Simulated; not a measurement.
# BH₃S₂O: single-point calculation

- system: BH₃S₂O
- method: RKS B3LYP-D4/def2-TZVPP

The geometry comes from this level: PBE0-D4/def2-TZVP.

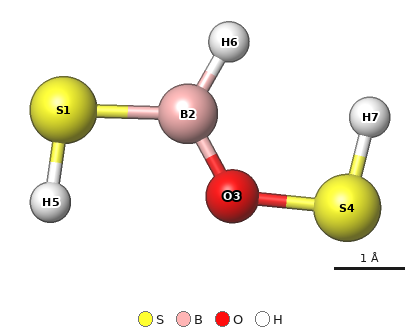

The input geometry (ball-and-stick view, seen at a tilt; atoms are numbered from 1 in the order of the input).

### The input
```yaml
crystal:
  periodic: [false, false, false]
  atoms:
    - {symbol: S, position_ang: [-1.269616, 1.627017, 0.707475]}
    - {symbol: B, position_ang: [0.007665, 0.438777, 0.284945]}
    - {symbol: O, position_ang: [-0.291430, -0.633379, -0.485389]}
    - {symbol: S, position_ang: [0.812275, -1.794927, -0.936784]}
    - {symbol: H, position_ang: [-2.269090, 1.016493, 0.046709]}
    - {symbol: H, position_ang: [1.113207, 0.628741, 0.703415]}
    - {symbol: H, position_ang: [1.896991, -1.282721, -0.320373]}
basis:
  gaussian: {orbitals: def2-TZVPP}
hamiltonian: {xc: {name: B3LYP}, dispersion: d4}
```

Machine: 2 threads of Arm Neoverse V2, 23 GiB of memory available, shared host.

Run as:
```bash
dft run in.yaml --threads 2 --pin off --events-out ev --progress --plain --max-ram 4352MiB
```

### The program's output
```
Functional definition: B3LYP
  name "B3LYP"
  cite "Stephens, Devlin, Chabalowski & Frisch, J. Phys. Chem. 98, 11623 (1994) doi:10.1021/j100096a001"
  cite "Becke, Phys. Rev. A 38, 3098 (1988) doi:10.1103/PhysRevA.38.3098"
  cite "Lee, Yang & Parr, Phys. Rev. B 37, 785 (1988) doi:10.1103/PhysRevB.37.785"
  cite "Vosko, Wilk & Nusair, Can. J. Phys. 58, 1200 (1980) doi:10.1139/p80-159"
  parameter a0 = 0.2
  parameter ax = 0.72
  parameter ac = 0.81
  exchange = (1 - a0 - ax)*slater_x + ax*b88_x + a0*exact_x
  correlation = (1 - ac)*vwn_rpa_c + ac*lyp_c
1089 factors; their error is unknown
mean field evaluation 1: about -24442.8087 eV, gradient 4.8e1 eV
mean field evaluation 2: about -24430.9126 eV, gradient 9.2e1 eV
mean field evaluation 4: about -24446.9041 eV, gradient 3.9e0 eV
mean field evaluation 8: about -24446.9354 eV, gradient 8.0e-2 eV
mean field evaluation 16: about -24446.9509 eV, gradient 2.1e-5 eV
mean field -24446.95087055 eV, -898.4088737541 hartree, gradient 2.1e-5 eV, S^2 0.000000; 0 other end points of the search recorded, 0 dependent functions left out
reference -24446.95110959 eV, -898.4088825390 hartree; 24, 24 occupied and 164, 164 virtual orbitals, 1089 factors
Total energy: -24447.19239734 eV, -898.4177497002 hartree
```

### Results in brief

| quantity | value |
| --- | --- |
| outcome | converged |
| total energy | −24447.1924 eV |
| mean-field energy | −24446.9511 eV |
| dispersion energy | −0.2413 eV |
| SCF solution under orbital rotations | stable |
| wall time | 3.1 s (CPU time 5.9 s) |
| peak memory | 0.41 GiB |
